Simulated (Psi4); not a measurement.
# C3H4 (propyne), step by step

Aim: a geometry optimisation (singlet C3H4, PBEh-3c/def2-mSVP), then the energy (doublet [C3H4]+, UPBEh-3c/def2-mSVP), then a geometry optimisation (doublet [C3H4]+, UPBEh-3c/def2-mSVP), then the energy (singlet C3H4, PBEh-3c/def2-mSVP) of C3H4. 

The results are computed with Psi4 1.11.

**What was measured.**

NIST CCCBDB quotes, for the gas: dipole moment 0.78 D.

The runs below are set against these values where they give the same quantity.

## 1. The structure to begin with

C3H4 has 7 atoms, charge 0, and is taken as a singlet. SMILES: `C#CC`. The shape is that of a PBE0-D4/def2-TZVP optimisation. The run starts from this shape.

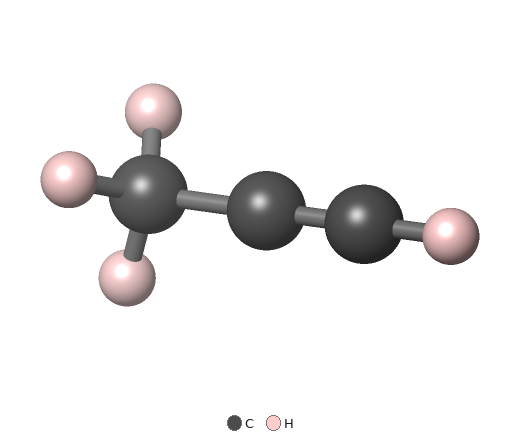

Viewed from a chosen angle; carbon dark grey, hydrogen pink.

## 2. A structure relaxation at PBEh-3c/def2-mSVP (density fitting) (run 1)

File input.dat:

```
memory 1600 MB

molecule {
  0 1
  C     -1.347190    -0.669570    -0.791960
  C     -0.396330    -0.196990    -0.233110
  C      0.752130     0.373790     0.442180
  H     -2.190260    -1.088470    -1.287720
  H      1.261230     1.096880    -0.199350
  H      0.449670     0.887820     1.357540
  H      1.470770    -0.403460     0.712420
}


e = optimize("pbeh-3c")
print_variables()
```

Run with:

```console
$ psi4 -n 1 input.dat output.dat
```

output.dat:

```text
[...]
  Running in c1 symmetry.
[...]
  Nuclear repulsion =   58.945343781628985
[...]
  Multiplicity = 1
[...]
  Nalpha       = 11
  Nbeta        = 11
[...]
    Number of basis functions: 53
[...]
   @DF-RKS iter   1:  -116.22774903312079   -5.33871e-01   9.84517e-03 DIIS/ADIIS
[...]
   @DF-RKS iter   8:  -116.38431584413377   -2.55795e-13   1.27540e-09 DIIS
[...]
    Orbital Energies [Eh]
    ---------------------
    Doubly Occupied:
       1A    -10.458144     2A    -10.449814     3A    -10.434541
       4A     -0.872527     5A     -0.786999     6A     -0.594287
       7A     -0.515228     8A     -0.491131     9A     -0.491129
      10A     -0.315009    11A     -0.315009
[...]
  @DF-RKS Final Energy:  -116.38431584413377
   => Energetics <=
    Nuclear Repulsion Energy =             58.9233813624795744
    One-Electron Energy =                -271.8689901915503242
    Two-Electron Energy =                 106.8887134782302439
    DFT Exchange-Correlation Energy =     -10.3307679998247899
    Empirical Dispersion Energy =           0.0033475065315256
    VV10 Nonlocal Energy =                  0.0000000000000000
    Total Energy =                       -116.3843158441337664
[...]
 Multipole Moments:
 ------------------------------------------------------------------------------------
     Multipole            Electronic (a.u.)      Nuclear  (a.u.)        Total (a.u.)
 ------------------------------------------------------------------------------------
 L = 1.  Multiply by 2.5417464519 to convert [e a0] to [Debye]
 Dipole X            :         -1.7235587            1.9598682            0.2363096
 Dipole Y            :         -0.8566056            0.9740780            0.1174724
 Dipole Z            :         -1.0133725            1.1522868            0.1389143
 Magnitude           :                                                    0.2982267
[...]
  -Total Gradient:
     Atom            X                  Y                   Z
    ------   -----------------  -----------------  -----------------
       1       -0.000220813394    -0.000113020461    -0.000118288413
       2       -0.000099817065    -0.000048388726    -0.000069442771
       3        0.000081692292     0.000042075081     0.000051910826
       4        0.000107521163     0.000055248141     0.000059375216
       5        0.000022077222    -0.000040751455     0.000115900744
       6        0.000109745906    -0.000017772826    -0.000055122751
       7       -0.000000519872     0.000122740182     0.000015726531
[...]
```

The script printed:

```text
Interior angle of 180.0 for bend B([3, 0, 2]) can't work in good torsion
Interior angle of 180.0 for bend B([3, 0, 2]) can't work in good torsion
Interior angle of 180.0 for bend B([3, 0, 2]) can't work in good torsion
Optimizer: Optimization complete!
```

Wall time 18 s (1 thread of Intel Xeon Platinum 8259CL at 2.50GHz (Skylake/Cascade Lake), shared host); peak memory 0.46 GiB.

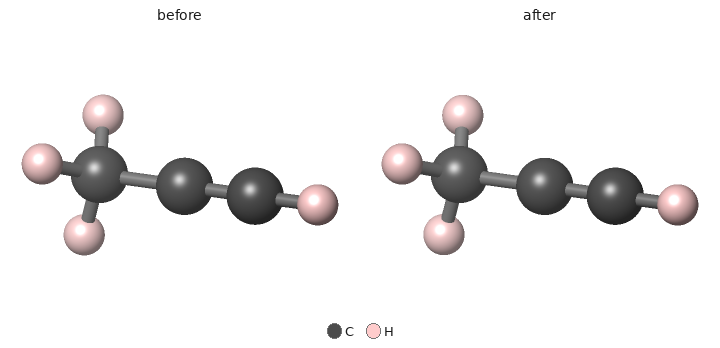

Before and after, at one scale.

After the run. Bond lengths: C1–C2 1.200 Å, C2–C3 1.453 Å, C1–H4 1.063 Å, C3–H5 1.090 Å, C3–H6 1.090 Å, C3–H7 1.090 Å. Angles: C1–C2–C3 180.0°, C2–C1–H4 180.0°, C2–C3–H5 111.1°, C2–C3–H6 111.1°, C2–C3–H7 111.1°, H5–C3–H6 107.8°, H5–C3–H7 107.8°, H6–C3–H7 107.8°.

## 3. The doublet cation: a single-point energy at UPBEh-3c/def2-mSVP (density fitting) (run 2)

File c3h4.py:

```python
import psi4

psi4.set_memory(1600000000)
psi4.set_num_threads(1)
psi4.core.set_output_file('output.dat', False)

mol = psi4.geometry("""
1 2
C     -1.348363    -0.670145    -0.792674
C     -0.397480    -0.197556    -0.233762
C      0.753589     0.374508     0.443039
H     -2.190434    -1.088588    -1.287822
H      1.263957     1.096445    -0.194196
H      0.455467     0.888186     1.356820
H      1.472705    -0.398230     0.714123
units angstrom
symmetry c1
""")

psi4.set_options(dict(reference='uks'))

E = psi4.energy('pbeh-3c', molecule=mol)
print(f'total energy {E:.8f} hartree = {E * 27.211386:.5f} eV')
for k, v in sorted(psi4.core.scalar_variables().items()):
    print(f'{k:45s} {v:18.10f}')
```

Run with:

```console
$ python c3h4.py
```

output.dat:

```text
[...]
  Running in c1 symmetry.
[...]
  Nuclear repulsion =   58.923373713780002
[...]
  Multiplicity = 2
[...]
  Nalpha       = 11
  Nbeta        = 10
[...]
    Number of basis functions: 53
[...]
   @DF-UKS iter   1:  -115.94507886406520   -2.51836e-01   6.03997e-03 DIIS/ADIIS
[...]
   @DF-UKS iter  10:  -116.00226594839506   -3.26296e-08   7.76081e-07 DIIS
[...]
   @S^2 Observed:                7.522655304E-01
[...]
    Orbital Energies [Eh]
    ---------------------
    Alpha Occupied:
       1A    -10.807830     2A    -10.792406     3A    -10.699753
       4A     -1.211126     5A     -1.080164     6A     -0.895817
       7A     -0.793716     8A     -0.757346     9A     -0.739350
      10A     -0.660191    11A     -0.630229
    Alpha Virtual:
      12A     -0.234251    13A     -0.207447    14A     -0.073794
      15A     -0.037336    16A      0.011408    17A      0.016521
      18A      0.017200    19A      0.148598    20A      0.220363
      21A      0.226527    22A      0.238870    23A      0.338941
      24A      0.349873    25A      0.379010    26A      0.418630
[...]
  @DF-UKS Final Energy:  -116.00226594839506
   => Energetics <=
    Nuclear Repulsion Energy =             58.9233737137800020
    One-Electron Energy =                -265.3665070442286833
    Two-Electron Energy =                 100.5659587801565920
    DFT Exchange-Correlation Energy =     -10.1284389023689112
    Empirical Dispersion Energy =           0.0033475042659456
    VV10 Nonlocal Energy =                  0.0000000000000000
    Total Energy =                       -116.0022659483950633
  UHF NO Occupations:
  HONO-2 :    9  A 1.9997576
  HONO-1 :   10  A 1.9994997
[...]
 Multipole Moments:
 ------------------------------------------------------------------------------------
     Multipole            Electronic (a.u.)      Nuclear  (a.u.)        Total (a.u.)
 ------------------------------------------------------------------------------------
 L = 1.  Multiply by 2.5417464519 to convert [e a0] to [Debye]
 Dipole X            :         -2.2821879            1.9598684           -0.3223194
 Dipole Y            :         -1.1296594            0.9740779           -0.1555816
 Dipole Z            :         -1.2994944            1.1522879           -0.1472065
 Magnitude           :                                                    0.3869951
[...]
```

On the terminal:

```text
total energy -116.00226595 hartree = -3156.58244 eV
CURRENT ENERGY                                   -116.0022659484
CURRENT REFERENCE ENERGY                         -116.0022659484
DD SOLVATION ENERGY                                 0.0000000000
DFT FUNCTIONAL TOTAL ENERGY                      -116.0056134527
DFT TOTAL ENERGY                                 -116.0022659484
DFT VV10 ENERGY                                     0.0000000000
DFT XC ENERGY                                     -10.1284389024
DISPERSION CORRECTION ENERGY                        0.0033475043
GRID ELECTRONS ALPHA                               10.9999992674
GRID ELECTRONS BETA                                 9.9999994229
GRID ELECTRONS TOTAL                               20.9999986904
NUCLEAR REPULSION ENERGY                           58.9233737138
ONE-ELECTRON ENERGY                              -265.3665070442
PBEH3C DISPERSION CORRECTION ENERGY                -0.0018285547
PCM POLARIZATION ENERGY                             0.0000000000
PE ENERGY                                           0.0000000000
SCF ITERATION ENERGY                             -116.0022659484
SCF ITERATIONS                                     10.0000000000
SCF TOTAL ENERGY                                 -116.0022659484
TWO-ELECTRON ENERGY                               100.5659587802
XC GRID RADIAL POINTS                              75.0000000000
XC GRID SPHERICAL POINTS                          302.0000000000
XC GRID TOTAL POINTS                           150805.0000000000
```

Run time: 13 s. Hardware: 1 thread of Intel Xeon Platinum 8259CL at 2.50GHz (Skylake/Cascade Lake), shared host; peak memory 0.43 GiB.

## 4. The doublet cation: a structure relaxation at UPBEh-3c/def2-mSVP (density fitting) (run 3)

File calc.inp:

```
memory 1.6 GB

molecule {
  1 2
  C     -1.348363    -0.670145    -0.792674
  C     -0.397480    -0.197556    -0.233762
  C      0.753589     0.374508     0.443039
  H     -2.190434    -1.088588    -1.287822
  H      1.263957     1.096445    -0.194196
  H      0.455467     0.888186     1.356820
  H      1.472705    -0.398230     0.714123
  symmetry c1
}

set reference uks

E, wfn = optimize("pbeh-3c", return_wfn=True)
```

Run with:

```console
$ psi4 calc.inp calc.out -n 1
```

calc.out:

```text
[...]
  Running in c1 symmetry.
[...]
  Nuclear repulsion =   58.923373713780002
[...]
  Multiplicity = 2
[...]
  Nalpha       = 11
  Nbeta        = 10
[...]
    Number of basis functions: 53
[...]
   @DF-UKS iter   1:  -115.94507886406520   -2.51836e-01   6.03997e-03 DIIS/ADIIS
[...]
   @DF-UKS iter  12:  -116.00797569000321   -2.64933e-10   8.93655e-09 DIIS
[...]
   @S^2 Observed:                7.526470729E-01
[...]
  @DF-UKS Final Energy:  -116.00797569000321
   => Energetics <=
    Nuclear Repulsion Energy =             58.7208214580075634
    One-Electron Energy =                -265.0095696354646293
    Two-Electron Energy =                 100.3873582273661214
    DFT Exchange-Correlation Energy =     -10.1100653053839782
    Empirical Dispersion Energy =           0.0034795654717343
    VV10 Nonlocal Energy =                  0.0000000000000000
    Total Energy =                       -116.0079756900032066
  UHF NO Occupations:
  HONO-2 :    9  A 1.9997039
  HONO-1 :   10  A 1.9994406
[...]
 Multipole Moments:
 ------------------------------------------------------------------------------------
     Multipole            Electronic (a.u.)      Nuclear  (a.u.)        Total (a.u.)
 ------------------------------------------------------------------------------------
 L = 1.  Multiply by 2.5417464519 to convert [e a0] to [Debye]
 Dipole X            :         -2.1290456            1.8127476           -0.3162979
 Dipole Y            :         -1.0789888            0.9848038           -0.0941850
 Dipole Z            :         -1.2866991            1.2060397           -0.0806594
 Magnitude           :                                                    0.3397369
[...]
  -Total Gradient:
     Atom            X                  Y                   Z
    ------   -----------------  -----------------  -----------------
       1        0.000037085006    -0.000011528350    -0.000014508908
       2       -0.000024751069     0.000010591706     0.000000959705
       3        0.000000467847     0.000001221038    -0.000013169738
       4       -0.000011115765     0.000006893644     0.000013805399
       5        0.000001301850    -0.000003819408    -0.000001962280
       6       -0.000005282734    -0.000000820826     0.000010943267
       7        0.000002306281    -0.000002856544     0.000003336883
[...]
```

Standard output:

```text
Interior angle of 180.0 for bend B([3, 0, 2]) can't work in good torsion
Interior angle of 180.0 for bend B([3, 0, 2]) can't work in good torsion
Interior angle of 180.0 for bend B([3, 0, 2]) can't work in good torsion
Optimizer: Optimization complete!
```

It took 98 s on 1 thread of Intel Xeon Platinum 8259CL at 2.50GHz (Skylake/Cascade Lake), shared host; peak memory 0.46 GiB.

The path in brief:

```
step  energy from the first frame kept (eV)  largest force (eV/Å)
   0                                 0.0000                6.0868
   1                                -0.1505                0.4149
   2                                -0.1545                0.1476
   3                                -0.1553                0.0276
   4                                -0.1553                0.0154
   5                                -0.1554                0.0021
```

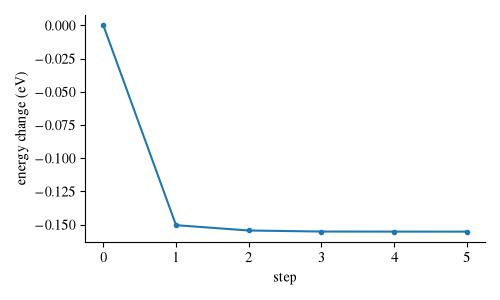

Energy along the run.

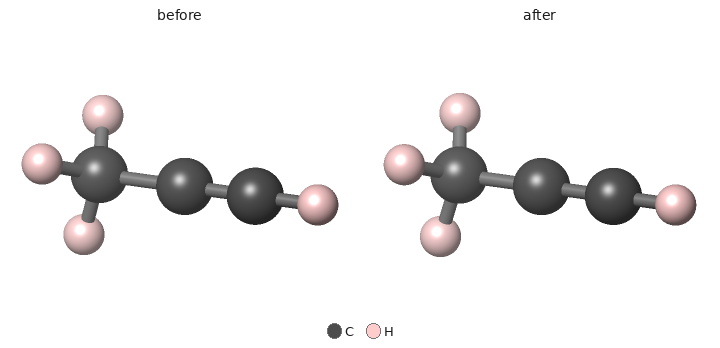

Before and after, at one scale.

After the run. Bond lengths: C1–C2 1.243 Å, C2–C3 1.411 Å, C1–H4 1.075 Å, C3–H5 1.093 Å, C3–H6 1.108 Å, C3–H7 1.093 Å. Angles: C1–C2–C3 179.0°, C2–C1–H4 179.9°, C2–C3–H5 112.1°, C2–C3–H6 106.7°, C2–C3–H7 112.0°, H5–C3–H6 106.4°, H5–C3–H7 112.8°, H6–C3–H7 106.4°.

## 5. A single-point energy at PBEh-3c/def2-mSVP (density fitting) (run 4)

File calc.in:

```
memory 1600 MB

molecule {
  0 1
  C     -1.371426    -0.666686    -0.781374
  C     -0.366627    -0.189175    -0.227277
  C      0.758979     0.361707     0.420439
  H     -2.239018    -1.080238    -1.262066
  H      1.241575     1.134770    -0.182279
  H      0.385649     0.864202     1.334418
  H      1.456555    -0.409479     0.756188
  symmetry c1
}

set reference rks

e, wfn = energy("pbeh-3c", return_wfn=True)
print_variables()
```

Run with:

```console
$ psi4 calc.in calc.out -n 1
```

calc.out:

```text
[...]
  Running in c1 symmetry.
[...]
  Nuclear repulsion =   58.720827114812522
[...]
  Multiplicity = 1
[...]
  Nalpha       = 11
  Nbeta        = 11
[...]
    Number of basis functions: 53
[...]
   @DF-RKS iter   1:  -116.22567823348686   -5.39537e-01   9.67686e-03 DIIS/ADIIS
[...]
   @DF-RKS iter   8:  -116.37810312007096   -6.30136e-09   2.83351e-07 DIIS
[...]
    Orbital Energies [Eh]
    ---------------------
    Doubly Occupied:
       1A    -10.459125     2A    -10.457216     3A    -10.443980
       4A     -0.878800     5A     -0.779469     6A     -0.593427
       7A     -0.518074     8A     -0.502565     9A     -0.488554
      10A     -0.306819    11A     -0.303784
[...]
  @DF-RKS Final Energy:  -116.37810312007096
   => Energetics <=
    Nuclear Repulsion Energy =             58.7208271148125220
    One-Electron Energy =                -271.4488832867666019
    Two-Electron Energy =                 106.6581502691971792
    DFT Exchange-Correlation Energy =     -10.3116767833098351
    Empirical Dispersion Energy =           0.0034795659957762
    VV10 Nonlocal Energy =                  0.0000000000000000
    Total Energy =                       -116.3781031200709606
[...]
 Multipole Moments:
 ------------------------------------------------------------------------------------
     Multipole            Electronic (a.u.)      Nuclear  (a.u.)        Total (a.u.)
 ------------------------------------------------------------------------------------
 L = 1.  Multiply by 2.5417464519 to convert [e a0] to [Debye]
 Dipole X            :         -1.5799723            1.8127478            0.2327755
 Dipole Y            :         -0.8493771            0.9848045            0.1354273
 Dipole Z            :         -1.0362009            1.2060382            0.1698372
 Magnitude           :                                                    0.3183861
[...]
```

Wall time 8.4 s (1 thread of Intel Xeon Platinum 8259CL at 2.50GHz (Skylake/Cascade Lake), shared host); peak memory 0.43 GiB.

## 6. What came out

```
                                                               quantity          value
                      run 1, PBEh-3c/def2-mSVP: total energy at the end  -116.38432 Eh
                                run 1, PBEh-3c/def2-mSVP: dipole moment         0.76 D
                                  run 1, PBEh-3c/def2-mSVP: HOMO energy       -8.57 eV
                                  run 1, PBEh-3c/def2-mSVP: LUMO energy        2.33 eV
                                run 1, PBEh-3c/def2-mSVP: HOMO–LUMO gap       10.90 eV
                                    doublet cation, run 2: total energy  -116.00227 Eh
              doublet cation, run 2: HOMO energy (highest over α and β)      -16.81 eV
               doublet cation, run 2: LUMO energy (lowest over α and β)      -12.17 eV
                                            doublet cation, run 2: ⟨S²⟩          0.752
                         doublet cation, run 3: total energy at the end  -116.00798 Eh
              doublet cation, run 3: HOMO energy (highest over α and β)      -16.51 eV
               doublet cation, run 3: LUMO energy (lowest over α and β)      -11.83 eV
                                            doublet cation, run 3: ⟨S²⟩          0.753
                                 run 4, PBEh-3c/def2-mSVP: total energy  -116.37810 Eh
                                run 4, PBEh-3c/def2-mSVP: dipole moment         0.81 D
                                  run 4, PBEh-3c/def2-mSVP: HOMO energy       -8.27 eV
                                  run 4, PBEh-3c/def2-mSVP: LUMO energy        2.00 eV
                                run 4, PBEh-3c/def2-mSVP: HOMO–LUMO gap       10.26 eV
adiabatic ionisation energy (to the doublet cation, no zero-point term)      10.241 eV
```

The adiabatic ionisation energy (to the doublet cation, no zero-point term) is 10.24 eV (988 kJ/mol). The optimisation (run 1, PBEh-3c/def2-mSVP) took 2 steps and changed the energy by -0.001 eV. At PBEh-3c/def2-mSVP: The measured dipole moment is 0.78 D (NIST CCCBDB); the computed value is 0.02 D (2.8 %) too low. The optimisation (doublet cation, run 3) took 6 steps and changed the energy by -0.155 eV.
